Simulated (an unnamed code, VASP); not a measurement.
**Cross-check of CsCrN between VASP and the unnamed code**

Aim: how closely do two programs agree when they are given the same cell, functional and k mesh? The cell is invented: other elements were put on sites of a known structure type. It may not be a known or stable phase. The cell comes out of the VASP series on this material, whose earlier steps may have relaxed, scaled or displaced it; both programs get it as it stands.

Program: the unnamed code. Level of theory: plane waves, with VASP 6.6.1 beside it; single point at PBE. Results are calculated unless marked as measured.

### Step 1. The starting structure

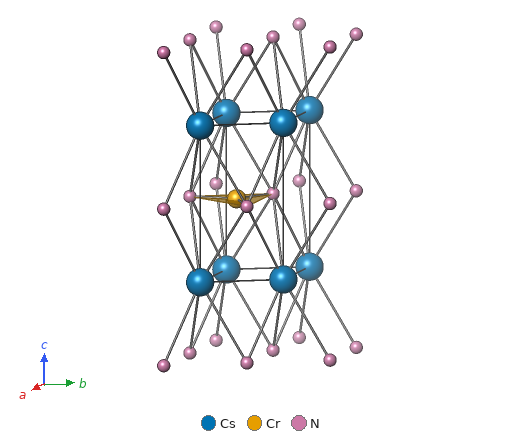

The cell as given, slightly off an axis (caesium blue, chromium orange, nitrogen pink). Some periodic images of atoms are drawn too.

### Step 2. The unnamed code: single point, PBE

The unnamed code runs on its default PAW (the set named soft_2) files.

A single point gives forces, pressure and levels at one fixed geometry, so differences don't come from the geometry; what else differs is listed under the comparison.

input.yaml reads:

```yaml
crystal:
  lattice:
    - [3.3371790649, -1.4e-09, 0.0]
    - [-1.6685895298, 2.8900818484, 0.0]
    - [0.0, 0.0, 6.2209572235]
  atoms:
    - { symbol: Cs, position: [0.0, 0.0, 0.0] }
    - { symbol: Cr, position: [0.66666667, 0.33333333, 0.5], spin: 3.0 }
    - { symbol: "N", position: [0.33333333, 0.66666667, 0.5] }
hamiltonian:
  xc: pbe
  pseudopotentials: { kind: paw }
magnetization:
  spin_polarized: true
kpoints:
  mp_grid: { grid: [9, 9, 5] }
scf:
  occupations: { method: fermi_dirac, width: 0.05 }
  n_extra_bands: 7
output:
  forces: true
  stress: true
  eigenvalues: true
```

Command:

```console
dft run input.yaml --threads 2 --pin off --max-ram 4608MiB --backend cpu --events-out ev --progress --plain --runs-dir out
```

Numbers of over 12 decimals in the logs are rounded to 6 here.

The log of the run:

```text
Warning: the atoms were moved onto the symmetric positions of the space group found under crystal.symmetry.tolerance 1.0e-5 (fractional; no operation is sought that the atoms, as they stand in a round, miss by more than twice it, and no atom is moved by as much as it), and the run uses the moved positions. Before a round's move an operation carried an atom to 3.34e-8 Å from where it should land, the largest such dist [...]
scf.n_extra_bands = 7 over 14 filled bands (N_el = 28.0): the run solves 21 bands
Engine: dft, aarch64-unknown-linux-gnu
Pseudopotentials: kind: paw
Pseudopotential: Cs, paw, valence charge 9, recommended cutoff 420 eV (normal), Cs.paw
Pseudopotential: Cr, paw, valence charge 14, recommended cutoff 420 eV (normal), Cr.paw
Pseudopotential: N, paw, valence charge 5, recommended cutoff 420 eV (normal), N.paw
Functional definition: PBE
  parameter kappa = 0.804
  parameter beta = 0.066725
  exchange = pbe_x(kappa = kappa, mu = beta*pi^2/3)
  correlation = pbe_c(beta = beta)
Crystal: 3 atoms, lattice volume = 59.999 Å³
Basis set: ecut = 420 eV, 1185 PW (Γ), exchange–correlation on 48×48×90 points (8 copies of the dense FFT grid, shifted against one another)
Bands: 21, of which v1, the nominal top of the filled ones, is band 14 counted from 1 (13 counted from 0)
Symmetry: 12 space group operations
Space group: P-6m2 (ITA 187), of the structure as read, at distance tolerance 3.9e-5 Å
Magnetic group: BNS 187.209 (UNI 1439), of the structure as read, at distance tolerance 3.9e-5 Å
k-points: 36 of 405 (time reversal used)
Non-local potential: Cs, projectors of the file, l = 0: 3, l = 1: 2, l = 2: 2, l = 3: 2
Non-local potential: Cr, projectors of the file, l = 0: 3, l = 1: 2, l = 2: 3, l = 3: 1
Non-local potential: N, projectors of the file, l = 0: 2, l = 1: 2, l = 2: 1
PAW form: soft (Blöchl's): semilocal exchange-correlation on the pseudo side does not see the compensation charge
PAW one-centre angular grid: Cs, 194 points (default); XC on 64 Gauss nodes
PAW one-centre angular grid: Cr, 590 points (default); XC on 64 Gauss nodes
PAW one-centre angular grid: N, 110 points (default); XC on 64 Gauss nodes
Initial density: superposition of atomic densities (chi_scale 0.1, normalization cell, long waves kept (reshape's long-wave potential 0.11 eV rms))
Starting moments: Σ|m| = 3 μB on 1 of 3 sites
Initial wavefunctions: pseudopotential atomic-orbital guess
Functional: x = pbe(κ = 0.804, μ = 0.219515), c = pbe(β = 0.066725)
SCF iter   1: F=—  HF=-9435.128986 eV  |F-HF|=—  |Δ(HF+E_count)|=         —  Δρ=1.51e-1 (↑1.51e-1 ↓4.98e-2)  dr2=5.15e1  dr2_m=1.73e0  M=1.447 μB ∫|m|=1.831 μB  β_m=0.30  ethr=3.10e-3  ⟨swp⟩=7.2  Hψ=8587  notcnv=0
Mixer restart at iter 1: flushing history
preconditioner: auto → Kerker (q_TF=auto, 2.403 Å⁻¹)  [metal: Δε(μ)=0.045 eV  Ē_g=9.670 eV  σ=0.050 eV  W_gap=0.22  n_scr=22 (ndim 8)  ℏωp=20.3 eV  f_vac=0.000  D(μ)=2.94/eV (n_scr^D=34)]
spin=Collinear: Kerker preconditioning applied to the charge; magnetization (m = ρ↑ − ρ↓) channel mixes plain (no charge-response kernel on spin).
SCF iter   2: F=—  HF=-9433.506701 eV  |F-HF|=—  |Δ(HF+E_count)|=    1.62e0  Δρ=5.22e-2 (↑5.22e-2 ↓2.63e-2)  dr2=1.51e1  dr2_m=1.98e-1  M=1.689 μB ∫|m|=2.176 μB  β_m=0.38  ethr=3.10e-3  ⟨swp⟩=3.7  Hψ=4063  notcnv=0  defer=79
SCF iter   3: F=—  HF=-9431.756060 eV  |F-HF|=—  |Δ(HF+E_count)|=    1.75e0  Δρ=2.36e-2 (↑2.36e-2 ↓1.74e-2)  dr2=1.97e0  dr2_m=9.28e-2  M=2.120 μB ∫|m|=2.601 μB  β_m=0.51  ethr=3.10e-3  ⟨swp⟩=3.7  Hψ=3109  notcnv=0  defer=70
SCF iter   4: F=—  HF=-9431.517396 eV  |F-HF|=—  |Δ(HF+E_count)|=   2.39e-1  Δρ=1.00e-2 (↑1.00e-2 ↓9.78e-3)  dr2=5.84e-1  dr2_m=4.69e-3  M=2.047 μB ∫|m|=2.542 μB  β_m=0.52  ethr=3.10e-3  ⟨swp⟩=2.3  Hψ=2734  notcnv=0  defer=70
SCF iter   5: F=—  HF=-9431.589229 eV  |F-HF|=—  |Δ(HF+E_count)|=   7.18e-2  Δρ=1.19e-2 (↑5.18e-3 ↓1.19e-2)  dr2=1.14e-1  dr2_m=2.98e-2  M=1.946 μB ∫|m|=2.428 μB  β_m=0.76  ethr=2.09e-3  ⟨swp⟩=2.2  Hψ=2204  notcnv=0  defer=68
SCF iter   6: F=—  HF=-9431.629794 eV  |F-HF|=—  |Δ(HF+E_count)|=         —  Δρ=3.34e-3 (↑3.34e-3 ↓2.64e-3)  dr2=9.17e-3  dr2_m=3.16e-3  M=1.840 μB ∫|m|=2.282 μB  β_m=0.76  ethr=4.08e-4  ⟨swp⟩=2.2  Hψ=2775  notcnv=0  defer=68
Mixer restart at iter 6: flushing history
SCF iter   7: F=—  HF=-9431.627656 eV  |F-HF|=—  |Δ(HF+E_count)|=   2.14e-3  Δρ=1.60e-3 (↑7.76e-4 ↓1.60e-3)  dr2=3.99e-3  dr2_m=1.81e-4  M=1.843 μB ∫|m|=2.277 μB  β_m=0.81  ethr=3.27e-5  ⟨swp⟩=2.1  Hψ=2866  notcnv=0  defer=69
SCF iter   8: F=—  HF=-9431.628017 eV  |F-HF|=—  |Δ(HF+E_count)|=   3.61e-4  Δρ=2.16e-3 (↑2.16e-3 ↓7.54e-4)  dr2=2.68e-3  dr2_m=7.94e-4  M=1.823 μB ∫|m|=2.253 μB  β_m=0.80  ethr=1.43e-5  ⟨swp⟩=2.0  Hψ=2877  notcnv=0  defer=68
SCF iter   9: F=—  HF=-9431.627764 eV  |F-HF|=—  |Δ(HF+E_count)|=   2.53e-4  Δρ=2.11e-4 (↑2.11e-4 ↓1.73e-4)  dr2=7.01e-5  dr2_m=4.38e-6  M=1.824 μB ∫|m|=2.247 μB  β_m=0.82  ethr=9.58e-6  ⟨swp⟩=2.0  Hψ=2668  notcnv=0  defer=68
SCF iter  10: F=—  HF=-9431.627970 eV  |F-HF|=—  |Δ(HF+E_count)|=   2.06e-4  Δρ=6.90e-5 (↑6.76e-5 ↓6.90e-5)  dr2=1.50e-5  dr2_m=1.78e-7  M=1.824 μB ∫|m|=2.246 μB  β_m=0.91  ethr=2.50e-7  ⟨swp⟩=1.9  Hψ=1850  notcnv=0  defer=68
SCF iter  11: F=—  HF=-9431.627975 eV  |F-HF|=—  |Δ(HF+E_count)|=   5.24e-6  Δρ=5.34e-5 (↑5.34e-5 ↓2.24e-5)  dr2=3.14e-6  dr2_m=1.90e-7  M=1.825 μB ∫|m|=2.246 μB  β_m=0.96  ethr=5.36e-8  ⟨swp⟩=2.0  Hψ=1835  notcnv=0  defer=68
SCF iter  12: F=—  HF=-9431.627976 eV  |F-HF|=—  |Δ(HF+E_count)|=   3.73e-7  Δρ=1.11e-5 (↑1.03e-5 ↓1.11e-5)  dr2=6.11e-8  dr2_m=5.01e-8  M=1.825 μB ∫|m|=2.245 μB  β_m=0.98  ethr=1.12e-8  ⟨swp⟩=2.0  Hψ=1901  notcnv=0  defer=68
SCF iter  13: F=—  HF=-9431.627976 eV  |F-HF|=—  |Δ(HF+E_count)|=   2.17e-8  Δρ=6.29e-6 (↑3.75e-6 ↓6.29e-6)  dr2=8.25e-8  dr2_m=1.53e-9  M=1.825 μB ∫|m|=2.245 μB  β_m=0.99  ethr=2.18e-10  ⟨swp⟩=2.2  Hψ=2474  notcnv=0  defer=68
SCF iter  14: F=-9431.627976 eV  HF=-9431.627976 eV  |F-HF|=3.25e-9  |Δ(HF+E_count)|=   1.01e-8  Δρ=1.52e-6 (↑7.87e-7 ↓1.52e-6)  dr2=4.17e-9  dr2_m=1.63e-10  M=1.825 μB ∫|m|=2.245 μB  ethr=2.18e-10  ⟨swp⟩=6.8  Hψ=6466  notcnv=0
SCF 1 converged in 14 iterations: F = -9431.627976 eV  dr2 = 4.17e-9
  greatest PAW one-centre occupation: 1.000 electrons in one spin orbital (limit 2), on the Cr atom at site 1 (counted from 0), in its partial waves of l = 0
SCF converged after 14 iterations
Magnetization: 1.8255 μB (14.9127 up, 13.0873 down)
Absolute magnetization: 2.2458 μB (∫|ρ↑−ρ↓|, with the PAW one-centre terms)
Spin contamination: 0.0776 ħ² per cell (⟨S²⟩ above its minimum at these occupations)
Per-site moments (μB) at R_I (Å): [(-0.00975598, 1.376586), (1.515092, 0.794773), (-0.155512, 0.794773)]
Free energy (F): -9431.627976 eV
Harris-Foulkes:  -9431.627976 eV  (|F-HF|=3.25e-9)
Internal energy: -9431.610484 eV  (E = F + TS)
E sigma→0 (E₀):  -9431.619230 eV
Entropy (-TS):   -0.017492 eV (-5.831 meV/atom)
Fermi energy:    11.053500 eV
--- Per-component energies (eV) ---
  E_band       = -262.797835
  E_kinetic    = 614.103668
  E_local      = -2709.132522  (includes V_loc(G=0)·N_el)
  E_nonlocal   = 156.940758
  E_hartree    = 1167.899815
  E_xc         = -373.389192
  E_vxc        = -380.174675  (∫ρ·V_xc dr)
  E_paw        = -6389.791675  (= ΣΔE_a)
  E_vpaw       = -280.338460  (= ΣTr[D̂ρ^β])
  E_aug_tail   = 0.000464  (compensation charges beyond the density's cutoff)
  E_ewald      = -1898.241801
  E_smearing   = -0.017492  (= −TS)
  E_closure    = -0.000000  (closes the sum)
  Σ components = -9431.627976   (vs F -9431.627976, Δ=0.00e0)
--- Forces (eV/Å), atoms counted from 1 ---
  atom   1  Cs     0.00000000     0.00000000     0.00000000
  atom   2  Cr     0.00000000     0.00000000     0.00000000
  atom   3  N     -0.00000000     0.00000000     0.00000000
  max |Σ_I F_I| component: 4.83e-16 eV/Å
--- Stress (GPa, compression-positive) ---
       -0.430036      -0.000000       0.000000
       -0.000000      -0.430036       0.000000
        0.000000       0.000000      -0.806883
  P = ⅓ Tr σ = -0.5557 GPa (-5.557 kbar)
--- Band table (eV; the first three rows and the last of 72) ---
  k-point 0 ↑: bands = [... 10 lower, 5.7909, 8.0086, 9.2540, 10.0998, 10.0998, 12.4939, 13.2322, 14.6760, ... 3 higher]
  k-point 1 ↑: bands = [... 10 lower, 5.7888, 7.5774, 9.7009, 10.0999, 10.0999, 12.4938, 13.4028, 14.7026, ... 3 higher]
  k-point 2 ↑: bands = [... 10 lower, 5.7857, 7.1116, 10.1001, 10.1001, 10.1918, 12.4480, 14.0391, 14.7515, ... 3 higher]
  k-point 35 ↓: bands = [... 10 lower, 7.2164, 7.3988, 10.5491, 10.5668, 11.2869, 12.5407, 13.3654, 14.0252, ... 3 higher]
```

Elapsed: 8.1 s, on 2 threads of Arm Neoverse V2, shared host; peak memory 0.42 GiB.

In the SCF lines HF is the Harris–Foulkes energy and dr2 the Hartree energy of the density residual, in eV; the loop may stop once dr2 is under the threshold and the program's other checks hold. Hψ counts applications of the Hamiltonian.

The run ends at a pressure of -0.56 GPa.

### Step 3. VASP: single point, PBE

The same cell, functional, mesh and smearing now go to VASP, with its own data sets and cutoff.

Lines of VASP's logs that name or quote its potential files are left out.

INCAR reads:

```
SYSTEM = CsCrN
PREC = Accurate
ENCUT = 520
EDIFF = 1E-06
NELM = 100
ISMEAR = -1
SIGMA = 0.05
LREAL = .FALSE.
ALGO = Normal
GGA = PE
NBANDS = 20
ISPIN = 2
MAGMOM = 0 3 0
LMAXMIX = 4
LORBIT = 11
LWAVE = .FALSE.
LCHARG = .TRUE.
ISIF = 2
LELF = .TRUE.
LVHAR = .TRUE.
```

POSCAR reads:

```
CsCrN
1.0
    3.3371790649     -0.0000000014      0.0000000000
   -1.6685895298      2.8900818484      0.0000000000
    0.0000000000      0.0000000000      6.2209572235
Cs Cr N
1 1 1
Direct
    0.0000000000      0.0000000000      0.0000000000
    0.6666666700      0.3333333300      0.5000000000
    0.3333333300      0.6666666700      0.5000000000
```

KPOINTS reads:

```
Automatic mesh
0
Gamma
9 9 5
0 0 0
```

Potentials, in the order of the species: Cs_sv, Cr_pv and N (PBE family, release 64).

Command:

```console
mpirun -np 1 vasp_std
```

The log of the run:

```text
[banner, memory and clock lines left out]
running    1 mpi-ranks, on    1 nodes
 distrk:  each k-point on    1 cores,    1 groups
 distr:  one band on    1 cores,    1 groups

 POSCAR found type information on POSCAR CsCrN
 POSCAR found :  3 types and       3 ions
 LDA part: xc-table for (Slater+PW92), standard interpolation
 POSCAR, INCAR and KPOINTS ok, starting setup
 FFT: planning ... GRIDC
 FFT: planning ... GRID_SOFT
 FFT: planning ... GRID
 WAVECAR not read
 entering main loop
       N       E                     dE             d eps       ncg     rms          rms(c)
DAV:   1     0.227795906082E+03    0.22780E+03   -0.13957E+04  2880   0.127E+03
DAV:   2    -0.459657300594E+01   -0.23239E+03   -0.22361E+03  3160   0.338E+02
DAV:   3    -0.219665378715E+02   -0.17370E+02   -0.17033E+02  3336   0.932E+01
DAV:   4    -0.223251110217E+02   -0.35857E+00   -0.35730E+00  3496   0.138E+01
DAV:   5    -0.223315913589E+02   -0.64803E-02   -0.64773E-02  3836   0.175E+00    0.204E+01
DAV:   6    -0.229873101121E+02   -0.65572E+00   -0.80276E+01  3280   0.570E+01    0.237E+01
DAV:   7    -0.180958185458E+02    0.48915E+01   -0.72517E+01  3360   0.507E+01    0.742E+00
DAV:   8    -0.179089812650E+02    0.18684E+00   -0.27193E+00  3056   0.111E+01    0.272E+00
DAV:   9    -0.178218263328E+02    0.87155E-01   -0.46644E-01  3656   0.382E+00    0.115E+00
DAV:  10    -0.178198129896E+02    0.20133E-02   -0.38369E-02  3584   0.124E+00    0.725E-01
DAV:  11    -0.178192761116E+02    0.53688E-03   -0.76578E-03  3484   0.581E-01    0.413E-01
DAV:  12    -0.178196885599E+02   -0.41245E-03   -0.21365E-03  3656   0.269E-01    0.183E-01
DAV:  13    -0.178197357701E+02   -0.47210E-04   -0.50210E-04  3288   0.160E-01    0.670E-02
DAV:  14    -0.178197655048E+02   -0.29735E-04   -0.91637E-05  3680   0.694E-02    0.253E-02
DAV:  15    -0.178197674778E+02   -0.19730E-05   -0.12670E-05  3424   0.192E-02    0.130E-02
DAV:  16    -0.178197680598E+02   -0.58203E-06   -0.25714E-06  2848   0.115E-02
   1 F= -.17819768E+02 E0= -.17810380E+02  d E =-.187770E-01  mag=     1.8529
```

OUTCAR, selected parts (step 3):

```text
ion  position               nearest neighbor table
   1  0.000  0.000  0.000-
   2  0.667  0.333  0.500-   3 1.93   3 1.93   3 1.93
   3  0.333  0.667  0.500-   2 1.93   2 1.93   2 1.93

  LATTYP: Found a hexagonal cell.
 ALAT       =     3.3371790649
 C/A-ratio  =     1.8641364765

 Subroutine GETGRP returns: Found 12 space group operations
 (whereof 12 operations were pure point group operations)

The static configuration has the point symmetry D_3h.

 Found     36 irreducible k-points:

   k-points           NKPTS =     36   k-points in BZ     NKDIM =     36   number of bands    NBANDS=     20

   dimension x,y,z NGX =    28 NGY =   28 NGZ =   48
   dimension x,y,z NGXF=    56 NGYF=   56 NGZF=   96

   ENCUT  =  520.0 eV  38.22 Ry    6.18 a.u.   6.20  6.20 11.57*2*pi/ulx,y,z

   NELECT =      26.0000    total number of electrons

 k-points in reciprocal lattice and weights: Automatic mesh
   0.00000000  0.00000000  0.00000000       0.002
   0.11111111  0.00000000  0.00000000       0.015
   0.22222222  0.00000000  0.00000000       0.015
   0.33333333 -0.00000000  0.00000000       0.015
   0.44444444  0.00000000  0.00000000       0.015
   0.11111111  0.11111111  0.00000000       0.015
   0.22222222  0.11111111  0.00000000       0.030
   0.33333333  0.11111111  0.00000000       0.030
   0.44444444  0.11111111  0.00000000       0.015
[...]
0.33333333  0.22222222  0.40000000       0.059
   0.33333333  0.33333333  0.40000000       0.010

 average (electrostatic) potential at core
       1 -47.6159       2 -71.2176       3 -63.6486

 E-fermi :   5.6762

 spin component 1
 k-point     1 :       0.0000    0.0000    0.0000
  band No.  band energies     occupation
    ...
     10       0.4231      1.00000
     11       2.6273      1.00000
     12       3.8164      1.00000
     13       4.7104      1.00000
     14       4.7104      1.00000
     15       7.0954      0.00000
     16       7.8001      0.00000
     17       9.2731      0.00000
     18       9.2731      0.00000
     19       9.9034      0.00000
    ...

 k-point     2 :       0.1111    0.0000    0.0000
  band No.  band energies     occupation
    ...
     10       0.5629      1.00000
     11       2.4513      1.00000
     12       3.9564      1.00000
     13       4.6825      1.00000
     14       4.9251      1.00000
     15       7.7009      0.00000
     16       7.9548      0.00000
     17       8.8648      0.00000
     18       8.9916      0.00000
     19       9.3858      0.00000
    ...

 k-point     3 :       0.2222    0.0000    0.0000
  band No.  band energies     occupation
    ...
     10       0.9553      1.00000
     11       2.0863      1.00000
     12       4.2155      1.00000
     13       4.6126      1.00000
     14       5.3403      0.99879
     15       7.1379      0.00000
     16       7.5597      0.00000
     17       8.1593      0.00000
     18       8.9439      0.00000
     19       9.3320      0.00000
    ...

 k-point     4 :       0.3333   -0.0000    0.0000
  band No.  band energies     occupation
    ...
     10       1.5007      1.00000
     11       1.7171      1.00000
     12       4.4198      1.00000
     13       4.5338      1.00000
     14       5.6104      0.78854
     15       5.9922      0.00180
     16       6.6131      0.00000
     17       7.1640      0.00000
     18       8.0604      0.00000
     19       9.6769      0.00000
    ...

 k-point     5 :       0.4444    0.0000    0.0000
  band No.  band energies     occupation
    ...
     11       1.9580      1.00000
     12       4.4713      1.00000
     13       4.4828      1.00000
     14       5.1467      0.99997
     15       5.6062      0.80225
     16       6.1684      0.00005
     17       6.4415      0.00000
     18       7.4963      0.00000
     19      10.4348      0.00000
     20      11.5738      0.00000

 k-point     6 :       0.1111    0.1111    0.0000
  band No.  band energies     occupation
    ...
     10       0.8238      1.00000
     11       2.1922      1.00000
     12       4.1538      1.00000
     13       4.6126      1.00000
     14       5.2529      0.99979
     15       7.7415      0.00000
     16       8.1427      0.00000
     17       8.4902      0.00000
     18       8.6272      0.00000
     19       9.0834      0.00000
    ...

  Total        0.0550995      0.0550995     -0.2351584      0.0000000      0.0000000      0.0000000
  in kB        1.4713349      1.4713349     -6.2794879      0.0000000      0.0000000      0.0000000
  external PRESSURE =      -1.1122727 kB  Pullay stress =       0.0000000 kB

  energy-cutoff  :      520.00
  volume of cell :       60.00
      direct lattice vectors                 reciprocal lattice vectors
     3.337179065 -0.000000001  0.000000000     0.299654283  0.173005481  0.000000000
    -1.668589530  2.890081848  0.000000000     0.000000000  0.346010962  0.000000000
     0.000000000  0.000000000  6.220957224     0.000000000  0.000000000  0.160746966

 POSITION                                       TOTAL-FORCE (eV/Angst)
 -----------------------------------------------------------------------------------
      0.00000      0.00000      0.00000         0.000000     -0.000000      0.000000
      1.66859      0.96336      3.11048         0.000000     -0.000000      0.000000
     -0.00000      1.92672      3.11048        -0.000000      0.000000      0.000000
 -----------------------------------------------------------------------------------
    total drift:                               -0.000005      0.000003      0.000000

  FREE ENERGIE OF THE ION-ELECTRON SYSTEM (eV)
  ---------------------------------------------------
  free  energy   TOTEN  =       -17.8197680598 eV

  energy  without entropy=      -17.8009910996  energy(sigma->0) =      -17.81037958

 total charge
# of ion       s       p       d       tot
------------------------------------------
    1        1.841   4.660   0.159   6.659
    2        0.394   6.272   4.192  10.858
    3        1.265   2.384   0.000   3.649
--------------------------------------------------
tot          3.499  13.316   4.351  21.167

 magnetization (x)
# of ion       s       p       d       tot
------------------------------------------
    1       -0.001   0.009  -0.015  -0.007
    2        0.029   0.016   1.864   1.909
    3       -0.013  -0.149   0.000  -0.161
--------------------------------------------------
tot          0.016  -0.123   1.849   1.741

[... 6 further parts left out ...]
```

The run ends at a pressure of -0.11 GPa.

### Step 4. Side by side

Known differences besides the PAW data sets themselves: the data sets hold 28 valence electrons in the unnamed code (default PAW (the set named soft_2) files) and 26 in VASP; the cutoff is 420 eV in the unnamed code and 520 eV in VASP; VASP leaves aspherical gradient terms in its spheres out (LASPH is not set), the unnamed code keeps them; site moments are counted in spheres of each program's own size. Total energies have different zeros and are not compared.

The two programs side by side:

```
          quantity  unnamed  VASP  difference
    pressure (GPa)   -0.56  -0.11       -0.44
 total moment (μB)    1.83   1.85       -0.03
moment on Cr2 (μB)    1.51   1.91       -0.39
 moment on N3 (μB)   -0.16  -0.16       +0.01
```

The unnamed code's pressure holds a Pulay correction of 0.17 GPa; VASP's holds none.

### Step 5. Outcome

* difference in moment on Cr2 (single point, PBE): -0.39 μB

What this shows: The difference in moment on Cr2 is -0.39 μB (single point, PBE). How closely two codes agree says nothing of how well the functional describes the real material.

[Lines on the potential files, build, host, timing and source positions are cut from VASP's logs without a mark.]

[Logs are printed without paths, hosts, clocks, repeated set-up lines and the standing remarks that a program may print on its own settings, such as how far it seeks lower states.]

[Hosts, paths, dates, database ids (printed as entryN), source tags and the programs' standing remarks are cut or masked in the printed files.]
